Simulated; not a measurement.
# B_O in Al2O3 (R-3c): charge-transition levels and formation energies, part 2 of 2

Wanted: the transition levels of a substitutional impurity in Al2O3 (R-3c), from a cell of 80 host atoms with 1 O taken out and 1 B put in.

Place-levels on PBEsol runs: charge-transition levels and formation energies with image-charge correction and potential alignment at the atomic sites; PAW set soft_1.

So far: Set-up; The runs of each charge state; Placing the levels, PBEsol.

**3. Placing the levels, PBEsol (continued)**

Levels between the charges placed, in eV above the valence top:

|  | gap (eV) | (+1/0) | (0/−1) | (−1/−2) |
| --- | --- | --- | --- | --- |
| PBEsol | 6.04 | 3.88 | 3.80 | 4.98 |

Corrections by state:

| charge | moment (μB) | image terms and alignment (eV) | band filling (eV) | ε used | over the lowest of its charge, as the program ranks them, band filling apart (eV) |
| --- | --- | --- | --- | --- | --- |
| +1 | 0.0 | 0.173 | - | principal values (9.66, 9.66, 11.75) | 0.000 |
| 0 | 1.0 | 0.000 | - | - | 0.000 |
| −1 | 0.0 | 0.249 | - | principal values (9.66, 9.66, 11.75) | 0.000 |
| −2 | 1.0 | 0.920 | - | principal values (9.66, 9.66, 11.75) | 0.000 |
| +1 | 2.0 | 0.174 | - | principal values (9.66, 9.66, 11.75) | 0.744 |
| 0 | 3.0 | 0.000 | - | - | 0.463 |
| −1 | 2.0 | 0.229 | - | principal values (9.66, 9.66, 11.75) | 0.144 |

The charged structures listed were also run neutral, and place-levels reads from each pair, by the potential or the spins, how wide the charge is by which they differ; that can be the carrier of either run.

| charge | rms radius (Å) | spread where it is widest against the cell (Å) | wide from (Å) | reading |
| --- | --- | --- | --- | --- |
| +1 | 2.9 | 1.88 | 1.36 | wide |
| −1 | 1.9 | 1.25 | 1.36 | narrow |
| −2 | 1.9 | 1.16 | 1.36 | narrow |

The neutral runs of these pairs need not share the spin of the lowest neutral state, and very wide values only mean spread over the cell.

From the program's caveats on the states, each cut to its opening words:

- charge +1: it parts from the run at its places by a charge that spreads by about 1.9 Å along one vector (1.4 Å or more is wide), by its potential at epsilon [3.29, 3.29, [...]
- charge +1: its alignment with the host at atomic sites is doubtful: the mean over the far sites moves by +0.0663 eV from their farther parts to their nearer, more than [...]
- charge +1: its displacements don't fall off away from the defect: farther atoms stand 0.048 Å off the host's places
- charge 0 (1 μB): its displacements don't fall off away from the defect: farther atoms stand 0.018 Å off the host's places
- charge −1: its displacements don't fall off away from the defect: farther atoms stand 0.023 Å off the host's places
- charge −2 (1 μB): it parts from the run that its charge is read beside by 2 carriers, of which the mean alone is read, by its potential at epsilon [3.29, 3.29, 3.26], taken for [...]
- charge −2 (1 μB): its displacements don't fall off away from the defect: farther atoms stand 0.019 Å off the host's places
- charge +1 (2 μB): its alignment with the host at atomic sites is doubtful: the mean over the far sites moves by +0.0542 eV from their farther parts to their nearer, more than [...]
- charge +1 (2 μB): its displacements don't fall off away from the defect: farther atoms stand 0.031 Å off the host's places
- charge −1 (2 μB): its displacements don't fall off away from the defect: farther atoms stand 0.017 Å off the host's places

Chemical potentials of the elements' reference phases, run alike. Formation energy by charge state (elemental references; gap 6.04 eV):

| charge | at valence top (eV) | at conduction bottom (eV) | correction included (eV) |
| --- | --- | --- | --- |
| +1 | 7.52 | 13.56 | 0.17 |
| 0 | 11.40 | 11.40 | 0.00 |
| −1 | 15.20 | 9.16 | 0.25 |
| −2 | 20.18 | 8.11 | 0.92 |

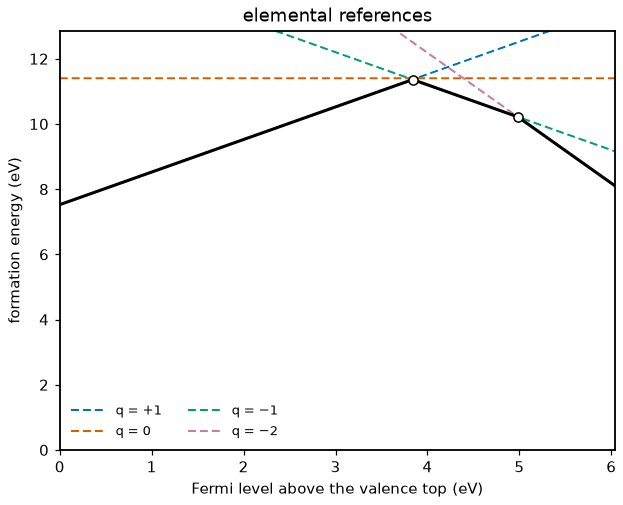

Formation energy against Fermi level; the thick line follows the lowest charge state and circles mark the transition levels.

**4. The same at the relaxations' own k-points**

The relaxations' own energies give the levels at their sampling, for comparison.

Input file levels.relax_mesh.yaml:

```yaml
host:
  run: host.relax.run
states: [qm2_M1.relax.run, qm1.relax.run, qm1_M2.relax.run, q0_M1.relax.run, q0_M3.relax.run, qp1.relax.run, qp1_M2.relax.run]
chemical_potentials:
  O:
    energy: -558.291301
    dataset: <sha256 of the dataset>
  B:
    energy: -152.669504
    dataset: <sha256 of the dataset>
```

The run is started by

```console
> dft place-levels levels.relax_mesh.yaml -- --threads 4 --pin off --max-ram 7536MiB
```

The program printed:

```text
[...]
(-1/-2) 5.002 eV above the valence edge, 1.035 eV under the conduction edge
[...]
formation energy of charge +1: +7.474 eV with the Fermi level at the valence edge
formation energy of charge 0: +11.364 eV with the Fermi level at the valence edge
formation energy of charge -1: +15.187 eV with the Fermi level at the valence edge
formation energy of charge -2: +20.188 eV with the Fermi level at the valence edge
  edges by pbesol, gap 6.036 eV; the host is sampled to repeats of 9.55 Å
[... the lines on each state left out ...]
```

Elapsed: 0.24 s, on 4 threads of Arm Neoverse V1, shared host.

Levels between neighbouring charges, in eV above the valence top:

|  | gap (eV) | (+1/0) | (0/−1) | (−1/−2) |
| --- | --- | --- | --- | --- |
| one point at (¼, ¼, ¼) | 6.04 | 3.89 | 3.82 | 5.00 |
| a 2×2×2 shifted mesh | 6.04 | 3.88 | 3.80 | 4.98 |

Going from one point at (¼, ¼, ¼) to a 2×2×2 shifted mesh moves the levels that carry no band-filling term by up to 0.02 eV and formation energies against the elements by up to 0.05 eV.

**5. Results**

```json
{
  "gap of the host": "6.04 eV (PBEsol)",
  "level (plus 1/0)": "3.88 eV above the valence top, not a change between lowest states",
  "level (0/minus 1)": "3.80 eV above the valence top, not a change between lowest states",
  "level (minus 1/minus 2)": "4.98 eV above the valence top",
  "level (plus 1/minus 1)": "3.84 eV above the valence top",
  "lowest of the charges placed, just above the valence top (0.02 eV)": "+1",
  "lowest of the charges placed, just below the conduction bottom (0.02 eV)": "−2",
  "lowest formation energy at mid-gap of the charges run, elemental references": "10.54 eV"
}
```

**Reading.** Of the charges placed (−2, −1, 0 and +1), the lowest changes at 3.84 eV (+1/−1) and 4.98 eV (−1/−2) above the valence top, in a gap of 6.04 eV. (+1/−1) passes over charge 0, which lies 0.04 eV above the two there; a lower structure or spin state of it, if missed, would change that. Charges above +1 and below −2 were not placed, so these runs say nothing of levels that involve them. States placed: +1 at 0 μB and 2 μB; 0 at 1 μB and 3 μB; −1 at 0 μB and 2 μB; −2 at 1 μB. Other spin states or structures, where not listed, weren't placed. At charge +1 the atom put in ends up to 1.0 Å from its starting place, so the name tells the start alone and the levels can join different sites. B is taken at its element; compounds, which aren't counted here, bound the chemical potentials and would shift these formation energies. Going from one point at (¼, ¼, ¼) to a 2×2×2 shifted mesh moves the levels that carry no band-filling term by up to 0.02 eV and formation energies against the elements by up to 0.05 eV. The program doubts the alignment of potentials for at least one state, a sign that the cell is small. What this leaves open: PBEsol makes the gap too small and tends to spread out bound carriers; where a gas molecule sets a chemical potential or the host's formation energy, its binding is uncorrected.

Comparison with the measured values:

```
                                                                                                 quantity  measured           PBEsol
band gap (least gap of the host; the measured gap is an optical one, which needn't be the least gap) (eV)       8.7  6.04 (-2.66 eV)
```

Measured values from pmc:5906618 (2018).

Verdict: The band gap is off by -2.66 eV: a clear miss. Local and semilocal functionals usually give gaps below the measured ones. An optical gap can lie under the band gap by the exciton's binding. Zero-point and thermal motion shift the measured gap.

[Logs are printed without paths, hosts, clocks, repeated set-up lines and the standing remarks that a program may print on its own settings, such as how far it seeks lower states.]

[Hosts, paths, dates, database ids (printed as entryN), source tags and the programs' standing remarks are cut or masked in the printed files.]

[Where a table of states has a column of steps, it counts the stored structures, which are thinned; the runs took as many ionic steps or more.]

[A defect's name tells the site on which it was built; relaxed atoms can leave that site.]

[For some hosts the program warned that the k-mesh of the response run may be too coarse for force constants and the static dielectric constant; such warnings are not shown here.]
